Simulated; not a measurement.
# BNH2 (triplet): PBE, BLYP, r2SCAN, B97M-V, PBE0, B3LYP over vertical spin and charge gaps, def2-QZVPP

Aim: run BNH2 (triplet) with these functionals over vertical spin and charge gaps, and hold them against the top wave-function level at the same points.

The runs use an electronic-structure code, Gaussian basis; def2-QZVPP, all electrons in the functionals.

To be run: PBE, BLYP, r2SCAN, B97M-V, PBE0, B3LYP, at charge 0, triplet; charge 0, singlet; charge 0, quintet; charge 1, doublet; charge 1, quartet.

2 further runs of the same task are left out: 2 set aside as unsound or not needed.

### 1 The system

The geometry is a PBE0/def2-TZVP stationary point (not a proven minimum).

4 atoms, charge 0, spin multiplicity 3.

Atoms are counted from 1 here; the program's logs count them from 0.

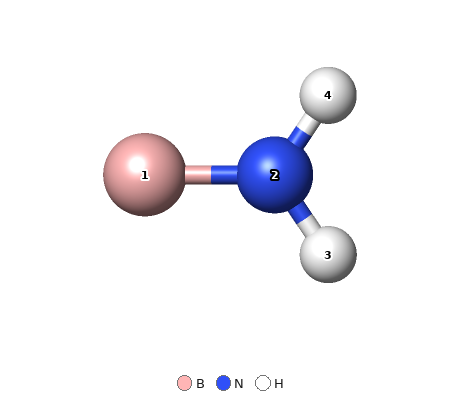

The structure; boron pink, nitrogen blue, hydrogen white; atoms are numbered from 1 in the order of the file.

No dispersion term is added; B97M-V holds VV10 nonlocal correlation. B3LYP takes the VWN-RPA correlation.

The geometry shown and the zero of energy belong to the point charge 0, triplet. The yardstick, UCCSD(T), and other wave-function levels (R restricted, U unrestricted, valence and pair active spaces) come from earlier runs.

### 2 PBE, charge 0, triplet

in.yaml reads:

```yaml
crystal:
  periodic: [false, false, false]
  atoms:
    - {symbol: B, position_ang: [0.000000, 0.000000, 0.858848]}
    - {symbol: N, position_ang: [0.000000, 0.000000, -0.508608]}
    - {symbol: H, position_ang: [0.000000, -0.840950, -1.072031]}
    - {symbol: H, position_ang: [0.000000, 0.840950, -1.072031]}
basis:
  gaussian: {orbitals: "def2-QZVPP.json"}
magnetization: {spin_polarized: true, initial_magnetization: 2}
hamiltonian: {xc: {name: PBE}}
output: {orbitals: {seedname: orbitals}}
```

The run is started by

```sh
dft run in.yaml --threads 1 --pin off --events-out ev --progress --plain --max-ram 2393MiB
```

Standard output (excerpt; [...] marks lines left out):

```text
Functional definition: PBE
  name "PBE"
  cite "Perdew, Burke & Ernzerhof, Phys. Rev. Lett. 77, 3865 (1996) doi:10.1103/PhysRevLett.77.3865"
  parent pbe
[...]
496 factors; their error is unknown
[...]
mean field -2193.20532643 eV, -80.5988091382 hartree, gradient 2.2e-5 eV, S^2 2.010202; 0 other end points of the search recorded, 0 dependent functions left out
reference -2193.20536843 eV, -80.5988106817 hartree; 8, 6 occupied and 166, 168 virtual orbitals, 496 factors
Total energy: -2193.20536843 eV, -80.5988106817 hartree
```

It took 3 s on 1 thread of Arm Neoverse V1, shared host.

From the report: ⟨S²⟩ of the determinant 2.010 (pure triplet: 2.00).

### 3 PBE, charge 0, singlet

Changes to in.yaml since step 2:

```diff
@@ -9,3 +9,3 @@
   gaussian: {orbitals: "def2-QZVPP.json"}
-magnetization: {spin_polarized: true, initial_magnetization: 2}
+magnetization: {spin_polarized: true, initial_magnetization: 0}
 hamiltonian: {xc: {name: PBE}}
```

Same command.

Standard output (excerpt; [...] marks lines left out):

```text
Functional definition: PBE
  name "PBE"
  cite "Perdew, Burke & Ernzerhof, Phys. Rev. Lett. 77, 3865 (1996) doi:10.1103/PhysRevLett.77.3865"
  parent pbe
[...]
496 factors; their error is unknown
[...]
mean field -2194.93283280 eV, -80.6622938264 hartree, gradient 3.9e-6 eV, S^2 0.000000; 1 other end points of the search recorded, 0 dependent functions left out
reference -2194.93286257 eV, -80.6622949204 hartree; 7, 7 occupied and 167, 167 virtual orbitals, 496 factors
Total energy: -2194.93286257 eV, -80.6622949204 hartree
```

Run time: 4.6 s. Hardware: 1 thread of Arm Neoverse V1, shared host.

From the report: ⟨S²⟩ of the determinant 0.000 (pure singlet: 0.00).

From charge 0, triplet: -1.727 eV.

### 4 PBE, charge 0, quintet

Changes to in.yaml since step 3:

```diff
@@ -9,3 +9,3 @@
   gaussian: {orbitals: "def2-QZVPP.json"}
-magnetization: {spin_polarized: true, initial_magnetization: 0}
+magnetization: {spin_polarized: true, initial_magnetization: 4}
 hamiltonian: {xc: {name: PBE}}
```

Same command.

Standard output (excerpt; [...] marks lines left out):

```text
Functional definition: PBE
  name "PBE"
  cite "Perdew, Burke & Ernzerhof, Phys. Rev. Lett. 77, 3865 (1996) doi:10.1103/PhysRevLett.77.3865"
  parent pbe
[...]
496 factors; their error is unknown
[...]
mean field -2187.15661861 eV, -80.3765232261 hartree, gradient 4.6e-5 eV, S^2 6.002357; 7 other end points of the search recorded, 0 dependent functions left out
reference -2187.15666139 eV, -80.3765247980 hartree; 9, 5 occupied and 165, 169 virtual orbitals, 496 factors
Total energy: -2187.15666139 eV, -80.3765247980 hartree
```

It took 10 s on 1 thread of Arm Neoverse V1, shared host.

From the report: ⟨S²⟩ of the determinant 6.002 (pure quintet: 6.00).

From charge 0, triplet: +6.049 eV.

### 5 PBE, charge 1, doublet

Changes to in.yaml since step 4:

```diff
@@ -9,3 +9,4 @@
   gaussian: {orbitals: "def2-QZVPP.json"}
-magnetization: {spin_polarized: true, initial_magnetization: 4}
+total_charge: 1
+magnetization: {spin_polarized: true, initial_magnetization: 1}
 hamiltonian: {xc: {name: PBE}}
```

Launched as before.

Standard output (excerpt; [...] marks lines left out):

```text
Functional definition: PBE
  name "PBE"
  cite "Perdew, Burke & Ernzerhof, Phys. Rev. Lett. 77, 3865 (1996) doi:10.1103/PhysRevLett.77.3865"
  parent pbe
[...]
496 factors; their error is unknown
[...]
mean field -2186.09658856 eV, -80.3375678401 hartree, gradient 1.5e-5 eV, S^2 0.758830; 0 other end points of the search recorded, 0 dependent functions left out
reference -2186.09662214 eV, -80.3375690742 hartree; 7, 6 occupied and 167, 168 virtual orbitals, 496 factors
Total energy: -2186.09662214 eV, -80.3375690742 hartree
```

Wall time 3.1 s (1 thread of Arm Neoverse V1, shared host).

From the report: ⟨S²⟩ of the determinant 0.759 (pure doublet: 0.75).

From charge 0, triplet: +7.109 eV.

### 6 PBE, charge 1, quartet

Changes to in.yaml since step 5:

```diff
@@ -10,3 +10,3 @@
 total_charge: 1
-magnetization: {spin_polarized: true, initial_magnetization: 1}
+magnetization: {spin_polarized: true, initial_magnetization: 3}
 hamiltonian: {xc: {name: PBE}}
```

Same command.

Standard output (excerpt; [...] marks lines left out):

```text
Functional definition: PBE
  name "PBE"
  cite "Perdew, Burke & Ernzerhof, Phys. Rev. Lett. 77, 3865 (1996) doi:10.1103/PhysRevLett.77.3865"
  parent pbe
[...]
496 factors; their error is unknown
[...]
mean field -2181.41737901 eV, -80.1656100609 hartree, gradient 6.2e-6 eV, S^2 3.751773; 4 other end points of the search recorded, 0 dependent functions left out
reference -2181.41742249 eV, -80.1656116588 hartree; 8, 5 occupied and 166, 169 virtual orbitals, 496 factors
Total energy: -2181.41742249 eV, -80.1656116588 hartree
```

Run time: 6 s. Hardware: 1 thread of Arm Neoverse V1, shared host.

From the report: ⟨S²⟩ of the determinant 3.752 (pure quartet: 3.75).

From charge 0, triplet: +11.788 eV.

### 7 BLYP, charge 0, triplet

Changes to in.yaml since step 6:

```diff
@@ -9,5 +9,3 @@
   gaussian: {orbitals: "def2-QZVPP.json"}
-total_charge: 1
-magnetization: {spin_polarized: true, initial_magnetization: 3}
-hamiltonian: {xc: {name: PBE}}
-output: {orbitals: {seedname: orbitals}}
+magnetization: {spin_polarized: true, initial_magnetization: 2}
+hamiltonian: {xc: {name: BLYP}}
```

Same command.

Standard output (excerpt; [...] marks lines left out):

```text
Functional definition: BLYP
  name "BLYP"
  cite "Becke, Phys. Rev. A 38, 3098 (1988) doi:10.1103/PhysRevA.38.3098"
  cite "Lee, Yang & Parr, Phys. Rev. B 37, 785 (1988) doi:10.1103/PhysRevB.37.785"
[...]
496 factors; their error is unknown
[...]
mean field -2195.37058293 eV, -80.6783808472 hartree, gradient 1.7e-5 eV, S^2 2.005334; 0 other end points of the search recorded, 0 dependent functions left out
reference -2195.37085545 eV, -80.6783908620 hartree; 8, 6 occupied and 166, 168 virtual orbitals, 496 factors
Total energy: -2195.37085545 eV, -80.6783908620 hartree
```

Wall time 3.5 s (1 thread of Arm Neoverse V1, shared host).

From the report: ⟨S²⟩ of the determinant 2.005 (pure triplet: 2.00).

### 8 BLYP, charge 0, singlet

Changes to in.yaml since step 7:

```diff
@@ -9,3 +9,3 @@
   gaussian: {orbitals: "def2-QZVPP.json"}
-magnetization: {spin_polarized: true, initial_magnetization: 2}
+magnetization: {spin_polarized: true, initial_magnetization: 0}
 hamiltonian: {xc: {name: BLYP}}
```

The command is unchanged.

Standard output (excerpt; [...] marks lines left out):

```text
Functional definition: BLYP
  name "BLYP"
  cite "Becke, Phys. Rev. A 38, 3098 (1988) doi:10.1103/PhysRevA.38.3098"
  cite "Lee, Yang & Parr, Phys. Rev. B 37, 785 (1988) doi:10.1103/PhysRevB.37.785"
[...]
496 factors; their error is unknown
[...]
mean field -2197.33707223 eV, -80.7506479958 hartree, gradient 1.4e-5 eV, S^2 0.000000; 1 other end points of the search recorded, 0 dependent functions left out
reference -2197.33731701 eV, -80.7506569914 hartree; 7, 7 occupied and 167, 167 virtual orbitals, 496 factors
Total energy: -2197.33731701 eV, -80.7506569914 hartree
```

Run time: 3.9 s. Hardware: 1 thread of Arm Neoverse V1, shared host.

From the report: ⟨S²⟩ of the determinant 0.000 (pure singlet: 0.00).

From charge 0, triplet: -1.966 eV.

### 9 BLYP, charge 0, quintet

Changes to in.yaml since step 8:

```diff
@@ -9,3 +9,3 @@
   gaussian: {orbitals: "def2-QZVPP.json"}
-magnetization: {spin_polarized: true, initial_magnetization: 0}
+magnetization: {spin_polarized: true, initial_magnetization: 4}
 hamiltonian: {xc: {name: BLYP}}
```

The command is unchanged.

Standard output (excerpt; [...] marks lines left out):

```text
Functional definition: BLYP
  name "BLYP"
  cite "Becke, Phys. Rev. A 38, 3098 (1988) doi:10.1103/PhysRevA.38.3098"
  cite "Lee, Yang & Parr, Phys. Rev. B 37, 785 (1988) doi:10.1103/PhysRevB.37.785"
[...]
496 factors; their error is unknown
[...]
mean field -2189.12195598 eV, -80.4487480421 hartree, gradient 9.1e-6 eV, S^2 6.001968; 10 other end points of the search recorded, 0 dependent functions left out
reference -2189.12223352 eV, -80.4487582416 hartree; 9, 5 occupied and 165, 169 virtual orbitals, 496 factors
Total energy: -2189.12223352 eV, -80.4487582416 hartree
```

Wall time 14 s (1 thread of Arm Neoverse V1, shared host); peak memory 0.25 GiB.

From the report: ⟨S²⟩ of the determinant 6.002 (pure quintet: 6.00).

From charge 0, triplet: +6.249 eV.

### 10 BLYP, charge 1, doublet

Changes to in.yaml since step 9:

```diff
@@ -9,3 +9,4 @@
   gaussian: {orbitals: "def2-QZVPP.json"}
-magnetization: {spin_polarized: true, initial_magnetization: 4}
+total_charge: 1
+magnetization: {spin_polarized: true, initial_magnetization: 1}
 hamiltonian: {xc: {name: BLYP}}
```

The command is unchanged.

Standard output (excerpt; [...] marks lines left out):

```text
Functional definition: BLYP
  name "BLYP"
  cite "Becke, Phys. Rev. A 38, 3098 (1988) doi:10.1103/PhysRevA.38.3098"
  cite "Lee, Yang & Parr, Phys. Rev. B 37, 785 (1988) doi:10.1103/PhysRevB.37.785"
[...]
496 factors; their error is unknown
[...]
mean field -2188.48762650 eV, -80.4254368639 hartree, gradient 1.7e-5 eV, S^2 0.755408; 0 other end points of the search recorded, 0 dependent functions left out
reference -2188.48786887 eV, -80.4254457707 hartree; 7, 6 occupied and 167, 168 virtual orbitals, 496 factors
Total energy: -2188.48786887 eV, -80.4254457707 hartree
```

Run time: 3.7 s. Hardware: 1 thread of Arm Neoverse V1, shared host.

From the report: ⟨S²⟩ of the determinant 0.755 (pure doublet: 0.75).

From charge 0, triplet: +6.883 eV.

### 11 BLYP, charge 1, quartet

Changes to in.yaml since step 10:

```diff
@@ -10,3 +10,3 @@
 total_charge: 1
-magnetization: {spin_polarized: true, initial_magnetization: 1}
+magnetization: {spin_polarized: true, initial_magnetization: 3}
 hamiltonian: {xc: {name: BLYP}}
```

Same command.

Standard output (excerpt; [...] marks lines left out):

```text
Functional definition: BLYP
  name "BLYP"
  cite "Becke, Phys. Rev. A 38, 3098 (1988) doi:10.1103/PhysRevA.38.3098"
  cite "Lee, Yang & Parr, Phys. Rev. B 37, 785 (1988) doi:10.1103/PhysRevB.37.785"
[...]
496 factors; their error is unknown
[...]
mean field -2183.68558285 eV, -80.2489650145 hartree, gradient 6.3e-6 eV, S^2 3.751552; 4 other end points of the search recorded, 0 dependent functions left out
reference -2183.68584953 eV, -80.2489748149 hartree; 8, 5 occupied and 166, 169 virtual orbitals, 496 factors
Total energy: -2183.68584953 eV, -80.2489748149 hartree
```

It took 7 s on 1 thread of Arm Neoverse V1, shared host.

From the report: ⟨S²⟩ of the determinant 3.752 (pure quartet: 3.75).

From charge 0, triplet: +11.685 eV.

### 12 r2SCAN, charge 0, triplet

Changes to in.yaml since step 11:

```diff
@@ -9,4 +9,3 @@
   gaussian: {orbitals: "def2-QZVPP.json"}
-total_charge: 1
-magnetization: {spin_polarized: true, initial_magnetization: 3}
-hamiltonian: {xc: {name: BLYP}}
+magnetization: {spin_polarized: true, initial_magnetization: 2}
+hamiltonian: {xc: {name: r2SCAN}}
```

Same command.

Standard output (excerpt; [...] marks lines left out):

```text
Functional definition: r2SCAN
  name "r2SCAN"
  cite "Furness, Kaplan, Ning, Perdew & Sun, J. Phys. Chem. Lett. 11, 8208 (2020) doi:10.1021/acs.jpclett.0c02405"
  cite "Furness, Kaplan, Ning, Perdew & Sun, J. Phys. Chem. Lett. 11, 9248 (2020) doi:10.1021/acs.jpclett.0c03077"
  parent r2scan
[...]
496 factors; their error is unknown
[...]
mean field -2195.01100903 eV, -80.6651667501 hartree, gradient 7.0e-5 eV, S^2 2.012603; 0 other end points of the search recorded, 0 dependent functions left out
reference -2195.01102542 eV, -80.6651673523 hartree; 8, 6 occupied and 166, 168 virtual orbitals, 496 factors
Total energy: -2195.01102542 eV, -80.6651673523 hartree
```

Wall time 5.5 s (1 thread of Arm Neoverse V1, shared host).

From the report: ⟨S²⟩ of the determinant 2.013 (pure triplet: 2.00).

### 13 r2SCAN, charge 0, singlet

Changes to in.yaml since step 12:

```diff
@@ -9,3 +9,3 @@
   gaussian: {orbitals: "def2-QZVPP.json"}
-magnetization: {spin_polarized: true, initial_magnetization: 2}
+magnetization: {spin_polarized: true, initial_magnetization: 0}
 hamiltonian: {xc: {name: r2SCAN}}
```

Launched as before.

Standard output (excerpt; [...] marks lines left out):

```text
Functional definition: r2SCAN
  name "r2SCAN"
  cite "Furness, Kaplan, Ning, Perdew & Sun, J. Phys. Chem. Lett. 11, 8208 (2020) doi:10.1021/acs.jpclett.0c02405"
  cite "Furness, Kaplan, Ning, Perdew & Sun, J. Phys. Chem. Lett. 11, 9248 (2020) doi:10.1021/acs.jpclett.0c03077"
  parent r2scan
[...]
496 factors; their error is unknown
[...]
mean field -2196.51365830 eV, -80.7203880922 hartree, gradient 1.7e-5 eV, S^2 0.073210; 4 other end points of the search recorded, 0 dependent functions left out
reference -2196.51367011 eV, -80.7203885259 hartree; 7, 7 occupied and 167, 167 virtual orbitals, 496 factors
Total energy: -2196.51367011 eV, -80.7203885259 hartree
```

It took 24 s on 1 thread of Arm Neoverse V1, shared host; peak memory 0.3 GiB.

From the report: ⟨S²⟩ of the determinant 0.073 (pure singlet: 0.00).

From charge 0, triplet: -1.503 eV.

### 14 r2SCAN, charge 0, quintet

Changes to in.yaml since step 13:

```diff
@@ -9,3 +9,3 @@
   gaussian: {orbitals: "def2-QZVPP.json"}
-magnetization: {spin_polarized: true, initial_magnetization: 0}
+magnetization: {spin_polarized: true, initial_magnetization: 4}
 hamiltonian: {xc: {name: r2SCAN}}
```

The command is unchanged.

Standard output (excerpt; [...] marks lines left out):

```text
Functional definition: r2SCAN
  name "r2SCAN"
  cite "Furness, Kaplan, Ning, Perdew & Sun, J. Phys. Chem. Lett. 11, 8208 (2020) doi:10.1021/acs.jpclett.0c02405"
  cite "Furness, Kaplan, Ning, Perdew & Sun, J. Phys. Chem. Lett. 11, 9248 (2020) doi:10.1021/acs.jpclett.0c03077"
  parent r2scan
[...]
496 factors; their error is unknown
[...]
mean field -2189.22584281 eV, -80.4525658128 hartree, gradient 3.6e-5 eV, S^2 6.004606; 3 other end points of the search recorded, 0 dependent functions left out
reference -2189.22586001 eV, -80.4525664447 hartree; 9, 5 occupied and 165, 169 virtual orbitals, 496 factors
Total energy: -2189.22586001 eV, -80.4525664447 hartree
```

It took 11 s on 1 thread of Arm Neoverse V1, shared host; peak memory 0.26 GiB.

From the report: ⟨S²⟩ of the determinant 6.005 (pure quintet: 6.00).

From charge 0, triplet: +5.785 eV.

### 15 r2SCAN, charge 1, doublet

Changes to in.yaml since step 14:

```diff
@@ -9,3 +9,4 @@
   gaussian: {orbitals: "def2-QZVPP.json"}
-magnetization: {spin_polarized: true, initial_magnetization: 4}
+total_charge: 1
+magnetization: {spin_polarized: true, initial_magnetization: 1}
 hamiltonian: {xc: {name: r2SCAN}}
```

The command is unchanged.

Standard output (excerpt; [...] marks lines left out):

```text
Functional definition: r2SCAN
  name "r2SCAN"
  cite "Furness, Kaplan, Ning, Perdew & Sun, J. Phys. Chem. Lett. 11, 8208 (2020) doi:10.1021/acs.jpclett.0c02405"
  cite "Furness, Kaplan, Ning, Perdew & Sun, J. Phys. Chem. Lett. 11, 9248 (2020) doi:10.1021/acs.jpclett.0c03077"
  parent r2scan
[...]
496 factors; their error is unknown
[...]
mean field -2187.83568957 eV, -80.4014786232 hartree, gradient 7.2e-5 eV, S^2 0.765413; 0 other end points of the search recorded, 0 dependent functions left out
reference -2187.83570034 eV, -80.4014790192 hartree; 7, 6 occupied and 167, 168 virtual orbitals, 496 factors
Total energy: -2187.83570034 eV, -80.4014790192 hartree
```

Run time: 6 s. Hardware: 1 thread of Arm Neoverse V1, shared host.

From the report: ⟨S²⟩ of the determinant 0.765 (pure doublet: 0.75).

From charge 0, triplet: +7.175 eV.

### 16 r2SCAN, charge 1, quartet

Changes to in.yaml since step 15:

```diff
@@ -10,3 +10,3 @@
 total_charge: 1
-magnetization: {spin_polarized: true, initial_magnetization: 1}
+magnetization: {spin_polarized: true, initial_magnetization: 3}
 hamiltonian: {xc: {name: r2SCAN}}
```

Launched as before.

Standard output (excerpt; [...] marks lines left out):

```text
Functional definition: r2SCAN
  name "r2SCAN"
  cite "Furness, Kaplan, Ning, Perdew & Sun, J. Phys. Chem. Lett. 11, 8208 (2020) doi:10.1021/acs.jpclett.0c02405"
  cite "Furness, Kaplan, Ning, Perdew & Sun, J. Phys. Chem. Lett. 11, 9248 (2020) doi:10.1021/acs.jpclett.0c03077"
  parent r2scan
[...]
496 factors; their error is unknown
[...]
mean field -2183.47085959 eV, -80.2410740801 hartree, gradient 3.4e-5 eV, S^2 3.753571; 1 other end points of the search recorded, 0 dependent functions left out
reference -2183.47087363 eV, -80.2410745963 hartree; 8, 5 occupied and 166, 169 virtual orbitals, 496 factors
Total energy: -2183.47087363 eV, -80.2410745963 hartree
```

Wall time 6 s (1 thread of Arm Neoverse V1, shared host).

From the report: ⟨S²⟩ of the determinant 3.754 (pure quartet: 3.75).

From charge 0, triplet: +11.540 eV.

### 17 B97M-V, charge 0, triplet

Changes to in.yaml since step 16:

```diff
@@ -9,4 +9,3 @@
   gaussian: {orbitals: "def2-QZVPP.json"}
-total_charge: 1
-magnetization: {spin_polarized: true, initial_magnetization: 3}
-hamiltonian: {xc: {name: r2SCAN}}
+magnetization: {spin_polarized: true, initial_magnetization: 2}
+hamiltonian: {xc: {name: B97M-V}}
```

Launched as before.

Standard output (excerpt; [...] marks lines left out):

```text
Functional definition: B97M-V
  name "B97M-V"
  cite "Mardirossian & Head-Gordon, J. Chem. Phys. 142, 074111 (2015) doi:10.1063/1.4907719"
  cite "Becke, J. Chem. Phys. 107, 8554 (1997) doi:10.1063/1.475007"
  cite "Vydrov & Van Voorhis, J. Chem. Phys. 133, 244103 (2010) doi:10.1063/1.3521275"
  # Of w^i u^j: cxij and so on, Table III.
[...]
  gx(w, u) = cx00 + cx01*u + cx02*u^2 + (cx10 + cx11*u)*w
[...]
  gos(w, u) = cos00 + cos01*u + cos03*u^3 + cos10*w + cos32*w^3*u^2
[...]
      + integral(e_c_pw_mod_opposite_spin*gos(b97_w_opposite, b97_u_opposite)) + vv10(b, c)
496 factors; their error is unknown
[...]
mean field -2195.97959227 eV, -80.7007615276 hartree, gradient 7.8e-5 eV, S^2 2.013142; 0 other end points of the search recorded, 0 dependent functions left out
reference -2195.97965129 eV, -80.7007636964 hartree; 8, 6 occupied and 166, 168 virtual orbitals, 496 factors
Total energy: -2195.97965129 eV, -80.7007636964 hartree
```

Run time: 10 s. Hardware: 1 thread of Arm Neoverse V1, shared host; peak memory 0.28 GiB.

From the report: ⟨S²⟩ of the determinant 2.013 (pure triplet: 2.00).

### 18 B97M-V, charge 0, singlet

Changes to in.yaml since step 17:

```diff
@@ -9,3 +9,3 @@
   gaussian: {orbitals: "def2-QZVPP.json"}
-magnetization: {spin_polarized: true, initial_magnetization: 2}
+magnetization: {spin_polarized: true, initial_magnetization: 0}
 hamiltonian: {xc: {name: B97M-V}}
```

Launched as before.

Standard output (excerpt; [...] marks lines left out):

```text
Functional definition: B97M-V
  name "B97M-V"
  cite "Mardirossian & Head-Gordon, J. Chem. Phys. 142, 074111 (2015) doi:10.1063/1.4907719"
  cite "Becke, J. Chem. Phys. 107, 8554 (1997) doi:10.1063/1.475007"
  cite "Vydrov & Van Voorhis, J. Chem. Phys. 133, 244103 (2010) doi:10.1063/1.3521275"
  # Of w^i u^j: cxij and so on, Table III.
[...]
  gx(w, u) = cx00 + cx01*u + cx02*u^2 + (cx10 + cx11*u)*w
[...]
  gos(w, u) = cos00 + cos01*u + cos03*u^3 + cos10*w + cos32*w^3*u^2
[...]
      + integral(e_c_pw_mod_opposite_spin*gos(b97_w_opposite, b97_u_opposite)) + vv10(b, c)
496 factors; their error is unknown
[...]
mean field -2198.07735855 eV, -80.7778530164 hartree, gradient 3.8e-5 eV, S^2 0.000000; 1 other end points of the search recorded, 0 dependent functions left out
reference -2198.07740366 eV, -80.7778546740 hartree; 7, 7 occupied and 167, 167 virtual orbitals, 496 factors
Total energy: -2198.07740366 eV, -80.7778546740 hartree
```

Wall time 11 s (1 thread of Arm Neoverse V1, shared host); peak memory 0.28 GiB.

From the report: ⟨S²⟩ of the determinant 0.000 (pure singlet: 0.00).

From charge 0, triplet: -2.098 eV.

[end of part 1 of 2]
